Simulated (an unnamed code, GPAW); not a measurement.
**Polarisability and absorbance of two-dimensional SnO2 (model structure)**

A sheet has no bulk dielectric constant, so the results for SnO2 (model structure) are given per area. The cell was made here by substitution or stacking, whether or not such a phase is known. The cell is first relaxed with the unnamed code.

Calculated with GPAW 26.7.0; DFT, PBE, plane-wave PAW (GPAW data sets), scalar-relativistic, RPA, optical limit.

### 1. Set-up

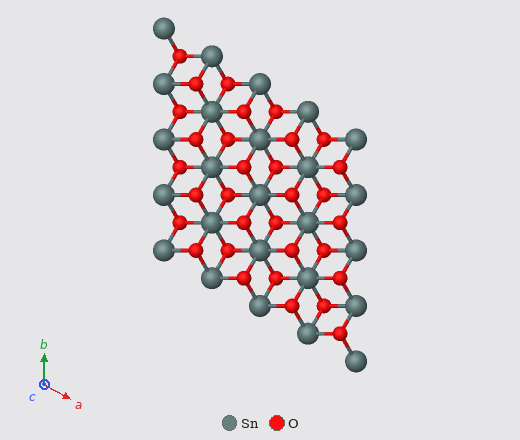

The starting structure, seen from above (tin teal, oxygen red). 4×4×1 cells are drawn. Some periodic images of atoms are drawn too.

The cell holds 3 atoms: 1 Sn and 2 O. Cell: a = 2.936 Å, b = 2.936 Å, c = 28.469 Å, α = 90.0°, β = 90.0°, γ = 120.0°. All S replaced by O in a single layer of SnS2. Vacuum lies along c. The height across the vacuum is the one that the program set for its solve, not the one typed.

### 2. Relaxation

Spectra hang on bond lengths, so the cell is first brought to its minimum.

This step: DFT, PBE, plane-wave PAW, default files, scalar-relativistic, relaxation (unnamed code).

input.yaml

```yaml
crystal:
  lattice:
    - [2.9364644975, 0.0, 0.0]
    - [-1.4682322488, 2.5430528522, 0.0]
    - [0.0, 0.0, 18.92206428]
  atoms:
    - { symbol: Sn, position: [0.0, 0.0, 0.5] }
    - { symbol: O, position: [0.6666666667, 0.3333333333, 0.56168202] }
    - { symbol: O, position: [0.3333333333, 0.6666666667, 0.43831798] }
  periodic: [true, true, false]
kpoints:
  mp_grid: { grid: [9, 9, 1] }
scf:
  occupations: { method: fermi_dirac, width: 0.05 }
hamiltonian:
  xc: pbe
output:
  forces: true
  stress: true
relax:
  f_tol: 0.02
  max_steps: 50
  cell: {}
```

The run is started by

```bash
$ dft run input.yaml --threads 1 --pin off --max-ram 4096MiB --backend cpu --events-out ev --progress --plain --runs-dir out
```

Numbers of over 12 decimals in the logs are rounded to 6 here.

Log:

```text
Warning: crystal.periodic: the lattice vector that does not repeat stood 0.000° off the slab's normal, 18.922 Å along it as the deck builds it. The run solves the slab on a vector along the normal, 28.469 Å long, with every atom where it was (on the deck's vector they left 16.59 Å outside them, and the widest stretch free of ions among them is 1.17 Å). A fractional position that the run reports is one of the run's ce [...]
crystal.periodic: the lattice vector that does not repeat stood 0.000° off the slab's normal, 18.922 Å along it as the deck builds it. The run solves the slab on a vector along the normal, 28.469 Å long, with every atom where it was (on the deck's vector they left 16.59 Å outside them, and the widest stretch free of ions among them is 1.17 Å). A fractional position that the run reports is one of the run's cell, which [...]
Engine: dft, aarch64-unknown-linux-gnu
Pseudopotentials: kind: paw
Pseudopotential: Sn, paw, valence charge 14, recommended cutoff 420 eV (normal), Sn.paw
Pseudopotential: O, paw, valence charge 6, recommended cutoff 420 eV (normal), O.paw
Functional definition: PBE
  parameter kappa = 0.804
  parameter beta = 0.066725
  exchange = pbe_x(kappa = kappa, mu = beta*pi^2/3)
  correlation = pbe_c(beta = beta)
Crystal: 3 atoms, lattice volume = 212.592 Å³
Basis set: ecut = 420 eV, 4115 PW (Γ), exchange–correlation on 40×40×384 points (8 copies of the dense FFT grid, shifted against one another)
Bands: 17, of which v1, the nominal top of the filled ones, is band 13 counted from 1 (12 counted from 0)
Symmetry: 12 space group operations
Space group: P-3m1 (ITA 164), of the structure as read, at distance tolerance 6.0e-5 Å
k-points: 12 of 81
Non-local potential: Sn, projectors of the file, l = 0: 2, l = 1: 2, l = 2: 2, l = 3: 2
Non-local potential: O, projectors of the file, l = 0: 2, l = 1: 2, l = 2: 1
PAW form: soft (Blöchl's): semilocal exchange-correlation on the pseudo side does not see the compensation charge
PAW one-centre angular grid: Sn, 590 points (default); XC on 64 Gauss nodes
PAW one-centre angular grid: O, 110 points (default); XC on 64 Gauss nodes
Initial density: superposition of atomic densities (neutral atoms: chi_scale 0, normalization atom), corrected by the library's trained network
Initial wavefunctions: pseudopotential atomic-orbital guess
Functional: x = pbe(κ = 0.804, μ = 0.219515), c = pbe(β = 0.066725)
SCF iter   1: F=—  HF=-7157.611436 eV  |F-HF|=—  |Δ(HF+E_count)|=         —  Δρ=2.21e-3  dr2=7.20e-3  ethr=1.77e-3  ⟨swp⟩=15.0  Hψ=2107  notcnv=0
preconditioner: auto → none  [insulator: Δε(μ)=3.708 eV  Ē_g=20.153 eV  σ=0.050 eV  W_gap=1.00  n_scr=16 (ndim 8)  ℏωp=13.0 eV  f_vac=0.814  D(μ)=0.00/eV (n_scr^D=0)  ε∞_Penn≈1.4]
SCF iter   2: F=—  HF=-7157.610211 eV  |F-HF|=—  |Δ(HF+E_count)|=   1.22e-3  Δρ=1.25e-3  dr2=1.97e-3  ethr=2.77e-5  ⟨swp⟩=4.2  Hψ=729  notcnv=0
SCF iter   3: F=—  HF=-7157.609849 eV  |F-HF|=—  |Δ(HF+E_count)|=   3.62e-4  Δρ=4.92e-4  dr2=2.52e-4  ethr=7.59e-6  ⟨swp⟩=3.5  Hψ=393  notcnv=0
SCF iter   4: F=—  HF=-7157.610042 eV  |F-HF|=—  |Δ(HF+E_count)|=   1.93e-4  Δρ=1.25e-4  dr2=2.14e-5  ethr=9.71e-7  ⟨swp⟩=3.4  Hψ=501  notcnv=0
SCF iter   5: F=—  HF=-7157.610131 eV  |F-HF|=—  |Δ(HF+E_count)|=   8.90e-5  Δρ=4.53e-5  dr2=2.83e-6  ethr=8.22e-8  ⟨swp⟩=3.5  Hψ=536  notcnv=0
SCF iter   6: F=—  HF=-7157.610143 eV  |F-HF|=—  |Δ(HF+E_count)|=   1.25e-5  Δρ=1.00e-5  dr2=1.71e-7  ethr=1.09e-8  ⟨swp⟩=3.1  Hψ=521  notcnv=0
SCF iter   7: F=-7157.610143 eV  HF=-7157.610143 eV  |F-HF|=1.37e-8  |Δ(HF+E_count)|=   4.99e-8  Δρ=3.52e-6  dr2=2.93e-8  ethr=3.85e-10  ⟨swp⟩=7.8  Hψ=1068  notcnv=0
SCF 1 converged in 7 iterations: F = -7157.610143 eV  dr2 = 2.93e-8
  greatest PAW one-centre occupation: 0.997 electrons in one spin orbital (limit 2), on the Sn atom at site 0 (counted from 0), in its partial waves of l = 2
relax step   1: F+E_penalty+E_count = -7157.61014347 eV  Δ(F+E_penalty+E_count) = +0.000e0 eV  max|allowed force component| = 2.821e-1 eV/Å  Δτ_max = 0.0000 Å  P = +20.594 N/m  Ω = 212.592 Å³  fix = [c, alpha, beta]  reactions: c +0.000 N/m  (7 SCF iters, dr2 threshold 1.00e-7 eV, accepted)
Crystal: 3 atoms, lattice volume = 233.875 Å³
Basis set: ecut = 420 eV, 4523 PW (Γ), exchange–correlation on 40×40×384 points (8 copies of the dense FFT grid, shifted against one another)
Initial density: handed on by an earlier stage of this run
Initial wavefunctions: those handed on with the density
iter 1 solved again at ethr=3.37e-4 eV; its pass at ethr=3.10e-3 eV (dr2=8.77e-2 eV) is discarded
SCF iter   1: F=—  HF=-7158.305627 eV  |F-HF|=—  |Δ(HF+E_count)|=         —  Δρ=5.76e-3  dr2=8.82e-2  ethr=3.37e-4  ⟨swp⟩=2.4  Hψ=2077  notcnv=0
preconditioner: auto → none  [insulator: Δε(μ)=3.307 eV  Ē_g=19.802 eV  σ=0.050 eV  W_gap=1.00  n_scr=16 (ndim 8)  ℏωp=12.4 eV  f_vac=0.820  D(μ)=0.00/eV (n_scr^D=0)  ε∞_Penn≈1.4]
SCF iter   2: F=—  HF=-7158.279033 eV  |F-HF|=—  |Δ(HF+E_count)|=   2.66e-2  Δρ=2.88e-3  dr2=9.43e-3  ethr=3.37e-4  ⟨swp⟩=3.2  Hψ=397  notcnv=0
SCF iter   3: F=—  HF=-7158.277872 eV  |F-HF|=—  |Δ(HF+E_count)|=   1.16e-3  Δρ=1.10e-3  dr2=2.03e-3  ethr=3.63e-5  ⟨swp⟩=2.9  Hψ=472  notcnv=0
SCF iter   4: F=—  HF=-7158.277564 eV  |F-HF|=—  |Δ(HF+E_count)|=   3.08e-4  Δρ=4.70e-4  dr2=1.58e-4  ethr=7.80e-6  ⟨swp⟩=3.3  Hψ=446  notcnv=0
SCF iter   5: F=—  HF=-7158.277657 eV  |F-HF|=—  |Δ(HF+E_count)|=   9.27e-5  Δρ=9.03e-5  dr2=1.31e-5  ethr=6.06e-7  ⟨swp⟩=3.4  Hψ=470  notcnv=0
SCF iter   6: F=—  HF=-7158.277654 eV  |F-HF|=—  |Δ(HF+E_count)|=   2.22e-6  Δρ=2.71e-5  dr2=8.67e-7  ethr=5.03e-8  ⟨swp⟩=3.2  Hψ=464  notcnv=0
SCF iter   7: F=-7158.277655 eV  HF=-7158.277655 eV  |F-HF|=6.02e-8  |Δ(HF+E_count)|=   3.71e-7  Δρ=7.31e-6  dr2=8.27e-8  ethr=1.15e-9  ⟨swp⟩=8.0  Hψ=1096  notcnv=0
SCF 2 converged in 7 iterations: F = -7158.277655 eV  dr2 = 8.27e-8
  greatest PAW one-centre occupation: 0.996 electrons in one spin orbital (limit 2), on the Sn atom at site 0 (counted from 0), in its partial waves of l = 2
relax step   2: F+E_penalty+E_count = -7158.27765465 eV  Δ(F+E_penalty+E_count) = -6.675e-1 eV  max|allowed force component| = 2.747e-2 eV/Å  Δτ_max = 0.0855 Å  P = +8.345 N/m  Ω = 233.875 Å³  energy of the carried Pulay correction = -1.809e-2 eV  fix = [c, alpha, beta]  reactions: c +0.000 N/m  (7 SCF iters, dr2 threshold 3.00e-7 eV, accepted)
Crystal: 3 atoms, lattice volume = 249.314 Å³
Basis set: ecut = 420 eV, 4907 PW (Γ), exchange–correlation on 40×40×384 points (8 copies of the dense FFT grid, shifted against one another)
iter 1 solved again at ethr=1.75e-4 eV; its pass at ethr=3.10e-3 eV (dr2=4.56e-2 eV) is discarded
SCF iter   1: F=—  HF=-7158.437198 eV  |F-HF|=—  |Δ(HF+E_count)|=         —  Δρ=4.13e-3  dr2=4.56e-2  ethr=1.75e-4  ⟨swp⟩=2.7  Hψ=2067  notcnv=0
preconditioner: auto → none  [insulator: Δε(μ)=2.823 eV  Ē_g=19.407 eV  σ=0.050 eV  W_gap=1.00  n_scr=16 (ndim 8)  ℏωp=12.0 eV  f_vac=0.822  D(μ)=0.00/eV (n_scr^D=0)  ε∞_Penn≈1.4]
SCF iter   2: F=—  HF=-7158.424982 eV  |F-HF|=—  |Δ(HF+E_count)|=   1.22e-2  Δρ=2.20e-3  dr2=6.05e-3  ethr=1.75e-4  ⟨swp⟩=2.2  Hψ=344  notcnv=0
SCF iter   3: F=—  HF=-7158.424089 eV  |F-HF|=—  |Δ(HF+E_count)|=   8.93e-4  Δρ=7.96e-4  dr2=9.30e-4  ethr=2.33e-5  ⟨swp⟩=2.8  Hψ=425  notcnv=0
SCF iter   4: F=—  HF=-7158.424029 eV  |F-HF|=—  |Δ(HF+E_count)|=   6.02e-5  Δρ=3.75e-4  dr2=1.70e-4  ethr=3.58e-6  ⟨swp⟩=3.3  Hψ=407  notcnv=0
SCF iter   5: F=—  HF=-7158.424129 eV  |F-HF|=—  |Δ(HF+E_count)|=   9.95e-5  Δρ=9.52e-5  dr2=1.47e-5  ethr=6.54e-7  ⟨swp⟩=3.3  Hψ=391  notcnv=0
SCF iter   6: F=—  HF=-7158.424129 eV  |F-HF|=—  |Δ(HF+E_count)|=   6.33e-7  Δρ=1.92e-5  dr2=5.64e-7  ethr=5.64e-8  ⟨swp⟩=3.1  Hψ=430  notcnv=0
SCF iter   7: F=-7158.424129 eV  HF=-7158.424129 eV  |F-HF|=1.08e-8  |Δ(HF+E_count)|=   1.08e-7  Δρ=3.48e-6  dr2=1.51e-8  ethr=1.15e-9  ⟨swp⟩=7.6  Hψ=1071  notcnv=0
SCF 3 converged in 7 iterations: F = -7158.424129 eV  dr2 = 1.51e-8
relax step   3: F+E_penalty+E_count = -7158.42412935 eV  Δ(F+E_penalty+E_count) = -1.465e-1 eV  max|allowed force component| = 6.448e-2 eV/Å  Δτ_max = 0.0536 Å  P = +1.390 N/m  Ω = 249.314 Å³  energy of the carried Pulay correction = -3.017e-2 eV  fix = [c, alpha, beta]  reactions: c +0.000 N/m  (7 SCF iters, dr2 threshold 3.00e-7 eV, accepted)
[...]
relax step   4: F+E_penalty+E_count = -7158.42621304 eV  Δ(F+E_penalty+E_count) = -2.084e-3 eV  max|allowed force component| = 2.617e-2 eV/Å  Δτ_max = 0.0053 Å  P = +0.161 N/m  Ω = 252.043 Å³  energy of the carried Pulay correction = -3.223e-2 eV  fix = [c, alpha, beta]  reactions: c +0.000 N/m  (6 SCF iters, dr2 threshold 3.00e-7 eV, accepted)
[...]
relax step   5: F+E_penalty+E_count = -7158.42610878 eV  Δ(F+E_penalty+E_count) = +1.043e-4 eV  max|allowed force component| = 4.970e-3 eV/Å  Δτ_max = 0.0008 Å  P = +0.010 N/m  Ω = 252.276 Å³  energy of the carried Pulay correction = -3.240e-2 eV  fix = [c, alpha, beta]  reactions: c +0.000 N/m  (4 SCF iters, dr2 threshold 4.28e-8 eV, accepted)
[...]
relax step   6: F+E_penalty+E_count = -7158.51390672 eV  Δ(F+E_penalty+E_count) = -8.780e-2 eV  max|allowed force component| = 1.468e-2 eV/Å  Δτ_max = 0.0000 Å  P = +1.549 N/m  Ω = 252.276 Å³  fix = [c, alpha, beta]  reactions: c +0.000 N/m  stress off target by 1.55e0 N/m on what of the cell is left free  SCF on the basis re-selected at this cell (its energy is not comparable with the rows above)  (8 SCF iters)
[...]
relax step   7: F+E_penalty+E_count = -7158.51795376 eV  Δ(F+E_penalty+E_count) = -4.047e-3 eV  max|allowed force component| = 2.548e-4 eV/Å  Δτ_max = 0.0095 Å  P = +0.262 N/m  Ω = 255.964 Å³  energy of the carried Pulay correction = -3.079e-3 eV  fix = [c, alpha, beta]  reactions: c +0.000 N/m  (5 SCF iters, dr2 threshold 3.00e-7 eV, accepted)
[...]
relax step   8: F+E_penalty+E_count = -7158.51749068 eV  Δ(F+E_penalty+E_count) = +4.631e-4 eV  max|allowed force component| = 1.795e-4 eV/Å  Δτ_max = 0.0022 Å  P = +0.008 N/m  Ω = 256.745 Å³  energy of the carried Pulay correction = -3.773e-3 eV  fix = [c, alpha, beta]  reactions: c +0.000 N/m  (5 SCF iters, dr2 threshold 1.13e-7 eV, accepted)
iter 1 solved again at ethr=1.17e-7 eV; its pass at ethr=3.10e-3 eV (dr2=3.03e-5 eV) is discarded
SCF iter   1: F=—  HF=-7158.520721 eV  |F-HF|=—  |Δ(HF+E_count)|=         —  Δρ=7.78e-5  dr2=1.72e-6  ethr=1.17e-7  ⟨swp⟩=6.3  Hψ=2815  notcnv=0
preconditioner: auto → none  [insulator: Δε(μ)=2.623 eV  Ē_g=19.161 eV  σ=0.050 eV  W_gap=1.00  n_scr=16 (ndim 8)  ℏωp=11.8 eV  f_vac=0.821  D(μ)=0.00/eV (n_scr^D=0)  ε∞_Penn≈1.4]
SCF iter   2: F=—  HF=-7158.521090 eV  |F-HF|=—  |Δ(HF+E_count)|=   3.69e-4  Δρ=3.71e-5  dr2=6.10e-7  ethr=6.61e-9  ⟨swp⟩=3.4  Hψ=437  notcnv=0
SCF iter   3: F=—  HF=-7158.521250 eV  |F-HF|=—  |Δ(HF+E_count)|=   1.60e-4  Δρ=1.74e-5  dr2=1.59e-7  ethr=2.35e-9  ⟨swp⟩=3.3  Hψ=397  notcnv=0
SCF iter   4: F=—  HF=-7158.521313 eV  |F-HF|=—  |Δ(HF+E_count)|=   6.33e-5  Δρ=1.54e-6  dr2=1.33e-9  ethr=6.12e-10  ⟨swp⟩=3.6  Hψ=495  notcnv=0
SCF iter   5: F=—  HF=-7158.521315 eV  |F-HF|=—  |Δ(HF+E_count)|=   1.50e-6  Δρ=3.28e-7  dr2=1.01e-10  ethr=5.12e-12  ⟨swp⟩=3.5  Hψ=480  notcnv=0
SCF iter   6: F=-7158.521315 eV  HF=-7158.521315 eV  |F-HF|=3.22e-10  |Δ(HF+E_count)|=   5.90e-8  Δρ=5.86e-8  dr2=7.88e-12  ethr=1.00e-12  ⟨swp⟩=10.9  Hψ=1482  notcnv=0
SCF 9 converged in 6 iterations: F = -7158.521315 eV  dr2 = 7.88e-12
relax step   9: F+E_penalty+E_count = -7158.52131500 eV  Δ(F+E_penalty+E_count) = -3.824e-3 eV  max|allowed force component| = 3.688e-5 eV/Å  Δτ_max = 0.0000 Å  P = +0.027 N/m  Ω = 256.745 Å³  fix = [c, alpha, beta]  reactions: c +0.000 N/m  stress off target by 2.70e-2 N/m on what of the cell is left free  SCF on the basis re-selected at this cell (its energy is not comparable with the rows above)  (6 SCF iters)
basis re-selected at this cell: Δ(F+E_penalty+E_count) = -3.824e-3 eV, ΔP = +0.019 N/m vs the last step (what re-selecting the basis moved, of the pressure what is left beyond the Pulay correction that the steps carried, after the strain that the cell walked since its last selection, with what the two solves' SCF thresholds leave and, on support functions, any second-order correction that the steps lacked; it is no m [...]
SCF converged after 6 iterations
Free energy (F): -7158.521315 eV
Harris-Foulkes:  -7158.521315 eV  (|F-HF|=3.22e-10)
Internal energy: -7158.521315 eV  (E = F + TS)
E sigma→0 (E₀):  -7158.521315 eV
Fermi energy:    -6.936251 eV
--- Per-component energies (eV) ---
  E_band       = -503.932537
  E_kinetic    = 537.638586
  E_local      = -43117.174874  (includes V_loc(G=0)·N_el)
  E_nonlocal   = 66.360626
  E_hartree    = 21366.238383
  E_xc         = -526.978812
  E_vxc        = -281.121826  (∫ρ·V_xc dr)
  E_paw        = -4462.363919  (= ΣΔE_a)
  E_vpaw       = -442.116836  (= ΣTr[D̂ρ^β])
  E_aug_tail   = 0.004818  (compensation charges beyond the density's cutoff)
  E_ewald      = 18977.753878
  E_smearing   = -0.000000  (= −TS)
  E_closure    = -0.000000  (closes the sum)
  Σ components = -7158.521315   (vs F -7158.521315, Δ=0.00e0)
--- Forces (eV/Å), atoms counted from 1 ---
  atom   1  Sn     0.00000000     0.00000000     0.00000000
  atom   2  O      0.00000000     0.00000000     0.00003688
  atom   3  O     -0.00000000    -0.00000000    -0.00003688
  max |Σ_I F_I| component: 9.25e-18 eV/Å
--- 2D stress c σ (N/m, compression-positive) ---
        0.026966      -0.000000      -0.000000
       -0.000000       0.026966      -0.000000
       -0.000000      -0.000000       0.000000
  P = ½ c Tr σ = 0.0270 N/m
--- Relaxed structure (7 steps of the walk, 7 accepted, 2 SCFs on fresh bases) ---
  F+E_penalty+E_count = -7158.52131500 eV   max|allowed force component| = 3.688e-5 eV/Å   (the final SCF, on the basis selected at the relaxed cell)
  cell:  # Å, volume = 256.7454 Å³
    - [3.227029, 3.172391021942457e-11, 0]
    - [-1.613515, 2.794689, 0]
    - [0, 0, 28.468605]
  atoms:
    - { symbol: Sn, position: [0, 0, 0.332332] }
    - { symbol: O, position: [0.666667, 0.333333, 0.367876] }
    - { symbol: O, position: [0.333333, 0.666667, 0.296788] }
```

It took 23 s on 1 thread of Arm Neoverse V2, shared host; peak memory 0.43 GiB.

With the open boundary the program solves in a cell lengthened to 28.5 Å along the normal; volumes below are of that cell.

The steps of the relaxation:

```
step  energy less that of the first step (eV)  largest force component (eV/Å)  volume (Å³)
   1                                   0.0000                          0.2821       212.59
   2                                  -0.6675                          0.0275       233.88
   3                                  -0.8140                          0.0645       249.31
   4                                  -0.8161                          0.0262       252.04
   5                                  -0.8160                          0.0050       252.28
  6*                                  -0.9038                          0.0147       252.28
   7                                  -0.9078                          0.0003       255.96
   8                                  -0.9073                          0.0002       256.75
  9*                                  -0.9112                          0.0000       256.75
```

Relaxation steps marked * repeat the geometry before them on a plane-wave basis chosen anew for their cell, so energy and pressure can jump there.

Forces are held to the 12 operations that the run works with; a distortion that breaks them can't arise in this run.

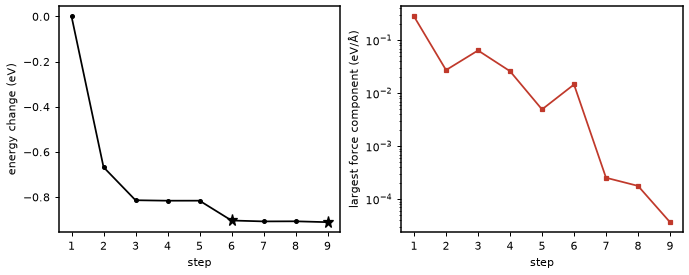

Energy and largest force along the relaxation. Stars mark steps on a basis chosen anew.

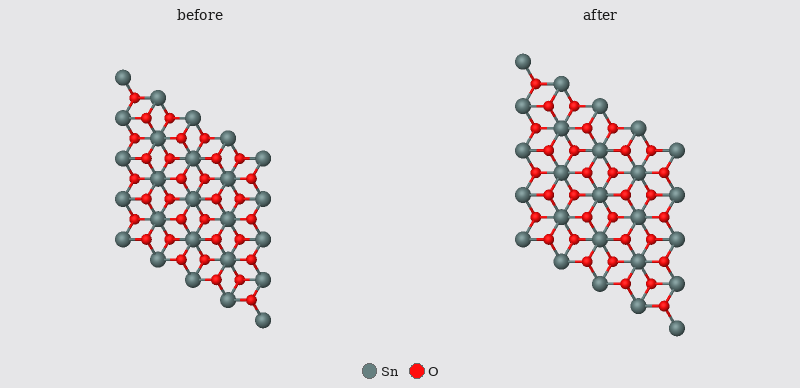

Before and after, at one scale.

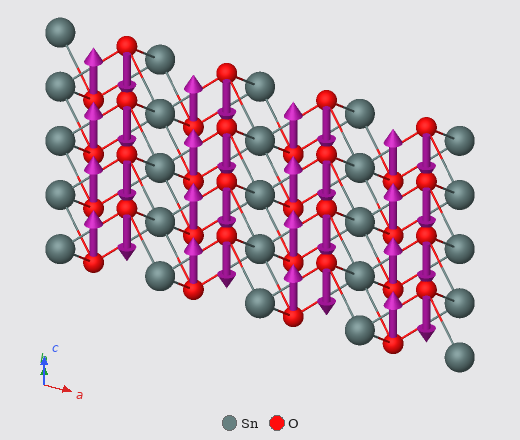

Displacements in the relaxation, exaggerated, measured against the changing cell; the longest in the cell stands for 0.16 Å. 4×4×1 cells are drawn. Some periodic images of atoms are drawn too.

```
cell as run  before  after  change
      a (Å)   2.936  3.227  +9.9 %
      b (Å)   2.936  3.227  +9.9 %
```

The atoms that moved most (Å, along periodic axes as changes of fractional coordinates times the final cell, across vacuum about the mean position):

```
atom     dx     dy      dz  length
  O3  0.000  0.000   0.155   0.155
  O2  0.000  0.000  -0.155   0.155
```

Final coordinates:

```
Sn O
1.0
     3.22703    0.00000    0.00000
    -1.61351    2.79469    0.00000
     0.00000    0.00000   28.46860
Sn O
1 2
Direct
  0.00000 0.00000 0.33233
  0.66667 0.33333 0.36788
  0.33333 0.66667 0.29679
```

The relaxation ends with a largest force component of 3.7e-5 eV/Å.

[end of part 1 of 2]

[Machine, clock and banner lines and Python warnings are left out of the logs.]

[Logs are printed without paths, hosts, clocks, repeated set-up lines and the standing remarks that a program may print on its own settings, such as how far it seeks lower states.]

[Hosts, paths, dates, database ids (printed as entryN), source tags and the programs' standing remarks are cut or masked in the printed files.]
